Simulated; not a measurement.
# BSiNH (doublet): correlated methods under varied settings

What do other methods and options give for BSiNH (doublet) at this geometry, and how long do they take?

Program: an electronic-structure code, Gaussian basis. Level of theory: the settings change from run to run. These are calculated values, not measurements.

18 further runs of the same task are left out: 8 that didn't finish, 10 set aside as unsound or not needed. Runs told in other sessions of the task aren't counted.

## (1) The system

The geometry is a PBE0/def2-TZVP stationary point (not a proven minimum) of the parent state, kept for this charge and spin.

4 atoms, charge 0, spin multiplicity 2.

Atoms are counted from 1 here; the program's logs count them from 0.

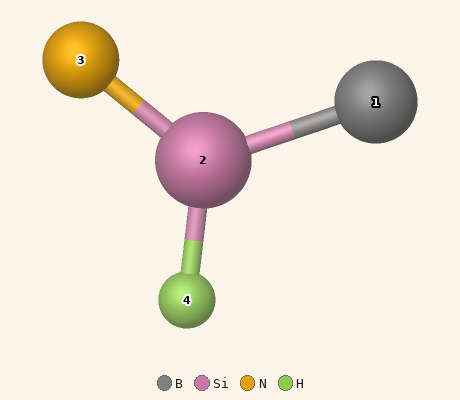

The geometry (boron grey, silicon pink, nitrogen amber, hydrogen green); atoms are numbered from 1 in the order of the file.

## (2) MRCISD+Q(3,2)/STO-3G

Contents of in.yaml:

```yaml
crystal:
  periodic: [false, false, false]
  atoms:
    - {symbol: B, position_ang: [0.000000, -0.564500, 1.717940]}
    - {symbol: Si, position_ang: [0.000000, 0.370053, 0.040934]}
    - {symbol: N, position_ang: [0.000000, -0.439646, -1.417676]}
    - {symbol: H, position_ang: [0.000000, 1.852957, 0.133591]}
basis:
  gaussian: {orbitals: STO-3G}
magnetization: {spin_polarized: false, initial_magnetization: 1}
correlation: {method: fic_mrcisd_q, electrons: outside_noble_gas, active_space: {window: {electrons: 3, orbitals: 2}}}
```

Run with:

```bash
dft run in.yaml --threads 1 --pin off --events-out ev --progress --plain --max-ram 2393MiB
```

The program printed:

```text
Functional definition: HF
  name "HF"
  cite "Fock, Z. Phys. 61, 126 (1930) doi:10.1007/BF01340294"
  parent pbe
  exchange = exact_x
  correlation = 0
236 factors; integrals over basis functions are off by at most 4.2e-5 eV
mean field evaluation 1: about -9886.5528 eV, gradient 5.2e1 eV
mean field evaluation 2: about -9886.5734 eV, gradient 5.2e1 eV
mean field evaluation 4: about -9901.8746 eV, gradient 1.2e1 eV
mean field evaluation 8: about -9904.6136 eV, gradient 1.3e0 eV
mean field evaluation 16: about -9904.6232 eV, gradient 1.9e-6 eV
mean field evaluation 32: about -9897.8846 eV, gradient 1.3e1 eV
mean field evaluation 64: about -9904.1290 eV, gradient 7.0e0 eV
mean field evaluation 96: about -9897.7281 eV, gradient 7.8e0 eV
mean field -9904.62323757 eV, -363.9881903859 hartree, gradient 1.9e-6 eV, S^2 0.750000; 7 other end points of the search recorded, 0 dependent functions left out
reference -9904.62323757 eV, -363.9881903859 hartree; 14, 13 occupied and 6, 7 virtual orbitals, 236 factors
state -9904.62323757 eV, -363.9881903859 hartree
contracted CI cycle   1: correlation 0.00000000 eV, 0.0000000000 hartree, residual 1.21e1 eV
contracted CI cycle   2: correlation -4.00817166 eV, -0.1472975917 hartree, residual 3.48e0 eV
contracted CI cycle   3: correlation -4.41761860 eV, -0.1623444893 hartree, residual 1.48e0 eV
contracted CI cycle   4: correlation -4.49465190 eV, -0.1651754107 hartree, residual 6.18e-1 eV
contracted CI cycle   5: correlation -4.50681453 eV, -0.1656223790 hartree, residual 2.95e-1 eV
contracted CI cycle   6: correlation -4.50976549 eV, -0.1657308250 hartree, residual 1.40e-1 eV
contracted CI cycle   7: correlation -4.51043868 eV, -0.1657555643 hartree, residual 6.86e-2 eV
contracted CI cycle   8: correlation -4.51059092 eV, -0.1657611588 hartree, residual 3.11e-2 eV
contracted CI cycle   9: correlation -4.51062617 eV, -0.1657624544 hartree, residual 1.60e-2 eV
contracted CI cycle  10: correlation -4.51063503 eV, -0.1657627801 hartree, residual 6.99e-3 eV
contracted CI cycle  11: correlation -4.51063676 eV, -0.1657628435 hartree, residual 3.49e-3 eV
contracted CI cycle  12: correlation -4.51063725 eV, -0.1657628614 hartree, residual 1.96e-3 eV
contracted CI cycle  13: correlation -4.51063738 eV, -0.1657628664 hartree, residual 8.26e-4 eV
contracted CI cycle  14: correlation -4.51063741 eV, -0.1657628673 hartree, residual 3.96e-4 eV
contracted CI cycle  15: correlation -4.51063741 eV, -0.1657628675 hartree, residual 1.91e-4 eV
state -9904.62323757 eV, -363.9881903859 hartree; corrected -9910.04526078 eV, -364.1874460637 hartree
state -9902.60651541 eV, -363.9140772137 hartree
contracted CI cycle   1: correlation 0.00000000 eV, 0.0000000000 hartree, residual 1.19e1 eV
contracted CI cycle   2: correlation -3.80527887 eV, -0.1398414192 hartree, residual 3.39e0 eV
contracted CI cycle   3: correlation -4.26640297 eV, -0.1567874174 hartree, residual 1.56e0 eV
contracted CI cycle   4: correlation -4.35956372 eV, -0.1602110117 hartree, residual 8.98e-1 eV
contracted CI cycle   5: correlation -4.39868253 eV, -0.1616486014 hartree, residual 6.83e-1 eV
contracted CI cycle   6: correlation -4.42320603 eV, -0.1625498234 hartree, residual 5.09e-1 eV
contracted CI cycle   7: correlation -4.43465535 eV, -0.1629705782 hartree, residual 3.39e-1 eV
contracted CI cycle   8: correlation -4.43933201 eV, -0.1631424424 hartree, residual 2.19e-1 eV
contracted CI cycle   9: correlation -4.44170391 eV, -0.1632296080 hartree, residual 1.70e-1 eV
contracted CI cycle  10: correlation -4.44336903 eV, -0.1632907999 hartree, residual 1.21e-1 eV
contracted CI cycle  11: correlation -4.44393825 eV, -0.1633117186 hartree, residual 6.67e-2 eV
contracted CI cycle  12: correlation -4.44409023 eV, -0.1633173035 hartree, residual 3.43e-2 eV
contracted CI cycle  13: correlation -4.44413321 eV, -0.1633188832 hartree, residual 1.94e-2 eV
contracted CI cycle  14: correlation -4.44414702 eV, -0.1633193907 hartree, residual 1.27e-2 eV
contracted CI cycle  15: correlation -4.44415416 eV, -0.1633196530 hartree, residual 9.12e-3 eV
contracted CI cycle  16: correlation -4.44415746 eV, -0.1633197743 hartree, residual 5.66e-3 eV
contracted CI cycle  17: correlation -4.44415864 eV, -0.1633198176 hartree, residual 3.05e-3 eV
contracted CI cycle  18: correlation -4.44415896 eV, -0.1633198293 hartree, residual 1.72e-3 eV
contracted CI cycle  19: correlation -4.44415906 eV, -0.1633198333 hartree, residual 1.02e-3 eV
contracted CI cycle  20: correlation -4.44415910 eV, -0.1633198346 hartree, residual 4.96e-4 eV
contracted CI cycle  21: correlation -4.44415911 eV, -0.1633198349 hartree, residual 2.65e-4 eV
state -9902.60651541 eV, -363.9140772137 hartree; corrected -9908.28807270 eV, -364.1228705928 hartree
state -9904.62323757 eV, -363.9881903859 hartree; corrected -9910.04526078 eV, -364.1874460637 hartree
WARN: 1 active orbitals are nearly empty or full. The corrections depend on them more than the energy does, and are more stable in an active space without them
Total energy: -9910.04526078 eV, -364.1874460637 hartree
```

Run time: 0.78 s. Hardware: 1 thread of Arm Neoverse V2, shared host.

From the report: 2 determinants; active occupations 2.00, 1.00. The report marks this result as in doubt.

## (3) HF (ROHF)/6-31G*

in.yaml, as its differences from that of step 2:

```diff
@@ -8,4 +8,6 @@
 basis:
-  gaussian: {orbitals: STO-3G}
+  gaussian: {orbitals: "6-31G*"}
 magnetization: {spin_polarized: false, initial_magnetization: 1}
-correlation: {method: fic_mrcisd_q, electrons: outside_noble_gas, active_space: {window: {electrons: 3, orbitals: 2}}}
+hamiltonian: {xc: hf}
+accuracy: high
+output: {orbitals: {seedname: orbitals}}
```

Same command.

The program printed:

```text
Functional definition: HF
  name "HF"
  cite "Fock, Z. Phys. 61, 126 (1930) doi:10.1007/BF01340294"
  parent pbe
  exchange = exact_x
  correlation = 0
1031 factors; integrals over basis functions are off by at most 3.7e-9 eV
mean field evaluation 1: about -10010.3933 eV, gradient 5.6e1 eV
mean field evaluation 2: about -10010.4259 eV, gradient 5.6e1 eV
mean field evaluation 4: about -10020.2038 eV, gradient 1.6e1 eV
mean field evaluation 8: about -10022.2002 eV, gradient 5.0e0 eV
mean field evaluation 16: about -10023.7248 eV, gradient 1.7e-2 eV
mean field evaluation 32: about -10020.9118 eV, gradient 1.1e1 eV
mean field evaluation 64: about -10021.4671 eV, gradient 1.9e0 eV
mean field evaluation 96: about -10017.2764 eV, gradient 1.5e1 eV
mean field evaluation 128: about -10020.3731 eV, gradient 6.7e0 eV
mean field evaluation 160: about -10022.3078 eV, gradient 5.2e0 eV
mean field evaluation 192: about -10018.9856 eV, gradient 2.6e0 eV
mean field evaluation 224: about -10020.5151 eV, gradient 5.3e0 eV
mean field evaluation 256: about -10021.3676 eV, gradient 1.0e0 eV
mean field evaluation 288: about -10021.5426 eV, gradient 1.7e-7 eV
mean field -10023.72484736 eV, -368.3650938159 hartree, gradient 2.2e-8 eV, S^2 0.750000; 2 other end points of the search recorded, 0 dependent functions left out
reference -10023.72484736 eV, -368.3650938159 hartree; 14, 13 occupied and 37, 38 virtual orbitals, 1031 factors
Total energy: -10023.72484736 eV, -368.3650938159 hartree
```

Run time: 1.9 s. Hardware: 1 thread of Arm Neoverse V2, shared host.

## (4) HF (ROHF)/cc-pVDZ

in.yaml, as its differences from that of step 3:

```diff
@@ -8,3 +8,3 @@
 basis:
-  gaussian: {orbitals: "6-31G*"}
+  gaussian: {orbitals: cc-pVDZ}
 magnetization: {spin_polarized: false, initial_magnetization: 1}
@@ -12,2 +12,2 @@
 accuracy: high
-output: {orbitals: {seedname: orbitals}}
+output: {forces: true, orbitals: {seedname: orbitals}}
```

Launched as before.

The program printed:

```text
Functional definition: HF
  name "HF"
  cite "Fock, Z. Phys. 61, 126 (1930) doi:10.1007/BF01340294"
  parent pbe
  exchange = exact_x
  correlation = 0
1109 factors; integrals over basis functions are off by at most 3.3e-9 eV
mean field evaluation 1: about -10011.9483 eV, gradient 5.4e1 eV
mean field evaluation 2: about -10011.9934 eV, gradient 5.4e1 eV
mean field evaluation 4: about -10021.5206 eV, gradient 1.2e1 eV
mean field evaluation 8: about -10022.6733 eV, gradient 7.1e0 eV
mean field evaluation 16: about -10024.3834 eV, gradient 1.8e-2 eV
mean field evaluation 32: about -10021.4227 eV, gradient 1.1e1 eV
mean field evaluation 64: about -10022.3135 eV, gradient 9.7e-1 eV
mean field evaluation 96: about -10017.0599 eV, gradient 1.4e1 eV
mean field evaluation 128: about -10021.8658 eV, gradient 2.5e0 eV
mean field evaluation 160: about -10021.9963 eV, gradient 1.1e1 eV
mean field evaluation 192: about -10021.2092 eV, gradient 1.5e0 eV
mean field evaluation 224: about -10021.4632 eV, gradient 3.6e0 eV
mean field evaluation 256: about -10022.1244 eV, gradient 1.5e0 eV
mean field evaluation 288: about -10022.3502 eV, gradient 1.4e-7 eV
mean field evaluation 320: about -9999.9854 eV, gradient 5.2e1 eV
mean field -10024.38343119 eV, -368.3892963251 hartree, gradient 3.1e-8 eV, S^2 0.750000; 4 other end points of the search recorded, 0 dependent functions left out
the calculation of the forces begins
reference -10024.38343119 eV, -368.3892963251 hartree; 14, 13 occupied and 37, 38 virtual orbitals, 1109 factors
Total energy: -10024.38343119 eV, -368.3892963251 hartree
Atom 0 at     0.000000    -0.564500     1.717940 Å, force     0.000000    -1.860503     3.102134 eV/Å
Atom 1 at     0.000000     0.370053     0.040934 Å, force    -0.000000     1.223097    -4.152537 eV/Å
Atom 2 at     0.000000    -0.439646    -1.417676 Å, force    -0.000000     0.638877     1.182333 eV/Å
Atom 3 at     0.000000     1.852957     0.133591 Å, force     0.000000    -0.001471    -0.131931 eV/Å
Dipole moment:    -0.000000     0.511860     0.234731 e Å
```

Wall time 2.8 s (1 thread of Arm Neoverse V2, shared host).

## (5) CCSD on UHF/cc-pVDZ

in.yaml, as its differences from that of step 4:

```diff
@@ -9,5 +9,5 @@
   gaussian: {orbitals: cc-pVDZ}
-magnetization: {spin_polarized: false, initial_magnetization: 1}
-hamiltonian: {xc: hf}
-accuracy: high
-output: {forces: true, orbitals: {seedname: orbitals}}
+magnetization: {spin_polarized: true, initial_magnetization: 1}
+hamiltonian: {pseudopotentials: {relativity: none}}
+correlation: {method: ccsd, electrons: outside_noble_gas}
+scf: {lower_state_search: full}
```

The command is unchanged.

The program printed:

```text
Functional definition: HF
  name "HF"
  cite "Fock, Z. Phys. 61, 126 (1930) doi:10.1007/BF01340294"
  parent pbe
  exchange = exact_x
  correlation = 0
496 factors; integrals over basis functions are off by at most 1.0e-3 eV
mean field evaluation 1: about -10012.0876 eV, gradient 3.9e1 eV
mean field evaluation 2: about -10012.1396 eV, gradient 3.9e1 eV
mean field evaluation 4: about -10021.4497 eV, gradient 1.0e1 eV
mean field evaluation 8: about -10023.4107 eV, gradient 3.0e0 eV
mean field evaluation 16: about -10025.7451 eV, gradient 4.9e-1 eV
mean field evaluation 32: about -10025.8943 eV, gradient 7.5e-1 eV
mean field evaluation 64: about -10022.9573 eV, gradient 2.8e0 eV
mean field evaluation 96: about -10023.4554 eV, gradient 1.8e0 eV
mean field evaluation 128: about -10024.4498 eV, gradient 1.0e-4 eV
mean field evaluation 160: about -10025.1707 eV, gradient 2.7e-1 eV
mean field evaluation 192: about -10025.8983 eV, gradient 9.7e-1 eV
mean field evaluation 224: about -10025.0931 eV, gradient 3.0e-1 eV
mean field evaluation 256: about -10019.3213 eV, gradient 1.4e1 eV
mean field evaluation 288: about -10024.7422 eV, gradient 1.7e0 eV
mean field evaluation 320: about -10025.7491 eV, gradient 8.7e-1 eV
mean field evaluation 352: about -10024.4686 eV, gradient 5.4e0 eV
mean field evaluation 384: about -10024.8682 eV, gradient 2.4e0 eV
mean field evaluation 416: about -10023.6892 eV, gradient 9.5e-1 eV
mean field evaluation 448: about -10023.5612 eV, gradient 4.9e-4 eV
mean field evaluation 480: about -10019.5470 eV, gradient 1.4e1 eV
mean field evaluation 512: about -10023.5658 eV, gradient 2.3e-3 eV
mean field evaluation 544: about -10024.4496 eV, gradient 1.7e-1 eV
mean field evaluation 576: about -10025.2005 eV, gradient 1.8e-3 eV
mean field evaluation 608: about -10025.0952 eV, gradient 1.0e-1 eV
mean field evaluation 640: about -10024.5437 eV, gradient 1.5e-2 eV
mean field evaluation 672: about -10024.5020 eV, gradient 5.7e-1 eV
mean field evaluation 704: about -10025.0882 eV, gradient 1.3e-2 eV
mean field evaluation 736: about -10023.6474 eV, gradient 3.6e0 eV
mean field evaluation 768: about -10023.6845 eV, gradient 2.4e-2 eV
mean field evaluation 800: about -10023.4724 eV, gradient 1.2e0 eV
mean field evaluation 832: about -10023.3791 eV, gradient 4.0e0 eV
mean field evaluation 864: about -10024.1559 eV, gradient 1.1e0 eV
mean field evaluation 896: about -10023.5602 eV, gradient 3.7e0 eV
mean field evaluation 928: about -10023.0763 eV, gradient 5.7e-1 eV
mean field evaluation 960: about -10024.5860 eV, gradient 7.8e-2 eV
mean field evaluation 992: about -10023.4945 eV, gradient 5.1e-1 eV
mean field evaluation 1024: about -10022.7287 eV, gradient 1.0e-1 eV
mean field evaluation 1056: about -10023.5612 eV, gradient 3.5e-3 eV
mean field evaluation 1088: about -10022.9335 eV, gradient 2.2e-3 eV
mean field evaluation 1120: about -10022.4123 eV, gradient 1.2e0 eV
mean field evaluation 1152: about -10022.7369 eV, gradient 3.4e-2 eV
mean field evaluation 1184: about -10024.5867 eV, gradient 1.0e-3 eV
mean field evaluation 1216: about -10023.4926 eV, gradient 7.9e-1 eV
mean field evaluation 1248: about -10023.6845 eV, gradient 1.4e-2 eV
mean field evaluation 1280: about -10023.1237 eV, gradient 2.9e-1 eV
mean field evaluation 1312: about -10023.4857 eV, gradient 9.5e-1 eV
mean field evaluation 1344: about -10023.0194 eV, gradient 3.2e-2 eV
mean field evaluation 1376: about -10024.1147 eV, gradient 2.0e-4 eV
mean field evaluation 1408: about -10022.6883 eV, gradient 2.8e0 eV
mean field evaluation 1440: about -10025.0032 eV, gradient 2.4e-1 eV
mean field evaluation 1472: about -10024.5436 eV, gradient 3.4e-2 eV
mean field evaluation 1504: about -10023.5913 eV, gradient 1.4e-3 eV
mean field evaluation 1536: about -10023.8470 eV, gradient 3.1e-1 eV
mean field evaluation 1568: about -10023.8036 eV, gradient 3.1e-1 eV
mean field evaluation 1600: about -10020.9369 eV, gradient 1.8e1 eV
mean field evaluation 1632: about -10015.9045 eV, gradient 1.9e1 eV
mean field evaluation 1664: about -10017.7842 eV, gradient 1.5e1 eV
mean field evaluation 1696: about -10022.4281 eV, gradient 1.0e0 eV
mean field evaluation 1728: about -10025.0963 eV, gradient 2.4e-4 eV
mean field evaluation 1760: about -10023.5322 eV, gradient 7.2e-4 eV
mean field -10025.91666142 eV, -368.4456414967 hartree, gradient 3.4e-6 eV, S^2 2.452220; 45 other end points of the search recorded, 0 dependent functions left out
determinant -10025.91666142 eV, -368.4456414967 hartree, with singles and doubles -10033.28005374 eV, -368.7162411736 hartree
determinant -10025.76098762 eV, -368.4399205901 hartree, with singles and doubles -10033.43433799 eV, -368.7219110152 hartree
determinant -10025.64181495 eV, -368.4355410753 hartree, with singles and doubles -10033.27152571 eV, -368.7159277742 hartree
determinant -10025.26163405 eV, -368.4215696849 hartree, with singles and doubles -10033.21829817 eV, -368.7139716983 hartree
determinant -10025.20054948 eV, -368.4193248682 hartree, with singles and doubles -10033.16602227 eV, -368.7120505941 hartree
determinant -10025.09627153 eV, -368.4154927244 hartree, with singles and doubles -10033.30896989 eV, -368.7173038223 hartree
determinant -10025.08821759 eV, -368.4151967474 hartree, with singles and doubles -10033.07790530 eV, -368.7088123555 hartree
determinant -10024.98244171 eV, -368.4113095555 hartree, with singles and doubles -10033.13601408 eV, -368.7109478136 hartree
determinant -10024.58666581 eV, -368.3967650595 hartree, with singles and doubles -10033.29790925 eV, -368.7168973514 hartree
determinant -10024.58617806 eV, -368.3967471353 hartree, with singles and doubles -10031.50696071 eV, -368.6510812064 hartree
determinant -10024.54371971 eV, -368.3951868197 hartree, with singles and doubles -10032.66077289 eV, -368.6934830221 hartree
determinant -10024.44984549 eV, -368.3917370055 hartree, with singles and doubles -10032.71845371 eV, -368.6956027529 hartree
determinant -10024.44836651 eV, -368.3916826541 hartree, with singles and doubles -10032.75625301 eV, -368.6969918515 hartree
determinant -10024.43840234 eV, -368.3913164775 hartree, with singles and doubles -10033.45106467 eV, -368.7225257093 hartree
determinant -10024.11469562 eV, -368.3794204750 hartree, with singles and doubles -10032.59895547 eV, -368.6912112737 hartree
determinant -10024.05549360 eV, -368.3772448409 hartree, with singles and doubles -10031.51099007 eV, -368.6512292827 hartree
determinant -10023.82466651 eV, -368.3687621020 hartree, with singles and doubles -10031.09525969 eV, -368.6359514730 hartree
determinant -10023.68453358 eV, -368.3636123118 hartree, with singles and doubles -10030.58930978 eV, -368.6173581566 hartree
determinant -10023.59128632 eV, -368.3601855380 hartree, with singles and doubles -10031.70496611 eV, -368.6583577706 hartree
determinant -10023.56581837 eV, -368.3592496083 hartree, with singles and doubles -10031.31576675 eV, -368.6440549581 hartree
determinant -10023.56122787 eV, -368.3590809105 hartree, with singles and doubles -10031.65105648 eV, -368.6563766283 hartree
determinant -10023.53221581 eV, -368.3580147368 hartree, with singles and doubles -10031.59411044 eV, -368.6542839000 hartree
determinant -10023.52593135 eV, -368.3577837872 hartree, with singles and doubles -10031.39796453 eV, -368.6470756706 hartree
determinant -10023.18456400 eV, -368.3452387685 hartree, with singles and doubles -10032.94298840 eV, -368.7038542507 hartree
determinant -10023.11892058 eV, -368.3428264174 hartree, with singles and doubles -10031.73956249 eV, -368.6596291642 hartree
determinant -10023.01941150 eV, -368.3391695262 hartree, with singles and doubles -10030.32722452 eV, -368.6077267011 hartree
determinant -10022.93352351 eV, -368.3360132006 hartree, with singles and doubles -10031.02422722 eV, -368.6333410779 hartree
determinant -10022.73694786 eV, -368.3287891787 hartree, with singles and doubles -10030.87699527 eV, -368.6279304034 hartree
determinant -10022.72274982 eV, -368.3282674103 hartree, with singles and doubles -10030.97261181 eV, -368.6314442466 hartree
determinant -10025.91666142 eV, -368.4456414967 hartree, with singles and doubles -10033.34608821 eV, -368.7186678953 hartree
determinant -10025.76098762 eV, -368.4399205901 hartree, with singles and doubles -10033.54277746 eV, -368.7258960921 hartree
determinant -10025.64181495 eV, -368.4355410753 hartree, with singles and doubles -10033.48130411 eV, -368.7236369881 hartree
determinant -10025.26163405 eV, -368.4215696849 hartree, with singles and doubles -10033.23534480 eV, -368.7145981502 hartree
determinant -10025.20054948 eV, -368.4193248682 hartree, with singles and doubles -10033.20432798 eV, -368.7134583030 hartree
determinant -10025.09627153 eV, -368.4154927244 hartree, with singles and doubles -10033.45274762 eV, -368.7225875566 hartree
determinant -10025.08821759 eV, -368.4151967474 hartree, with singles and doubles -10033.20859585 eV, -368.7136151446 hartree
determinant -10024.98244171 eV, -368.4113095555 hartree, with singles and doubles -10033.40758705 eV, -368.7209279362 hartree
determinant -10024.58666581 eV, -368.3967650595 hartree, with singles and doubles -10033.46243320 eV, -368.7229434950 hartree
determinant -10024.43840234 eV, -368.3913164775 hartree, with singles and doubles -10033.52256253 eV, -368.7251532073 hartree
determinant -10023.18456400 eV, -368.3452387685 hartree, with singles and doubles -10033.19389170 eV, -368.7130747769 hartree
7 core orbitals not correlated: weight in the atoms' cores, before any rotation towards them, 1.000 or more for the frozen orbitals, at most 0.000 for the correlated occupied ones
reference -10025.76098762 eV, -368.4399205901 hartree; 7, 6 occupied and 37, 38 virtual orbitals, 496 factors
second order -6.00554789 eV of doubles, -0.00000000 eV of singles
cycle   1  -7.78178773 eV  change    2.1e-6 eV  update   4.6e-6
Total energy: -10033.54277535 eV, -368.7258960146 hartree
```

Wall time 40 s (1 thread of Arm Neoverse V2, shared host).

From the report: ⟨S²⟩ of the determinant 2.176 (pure doublet: 0.75); correlation -7.7818 eV; T1 0.092; largest double amplitude 0.12. The determinant of CCSD (⟨S²⟩ 2.18) is far from a pure spin state, so its energy mixes those of several spin states; that is harmless only where they are near-degenerate.

(Continued in part 2 of 2.)
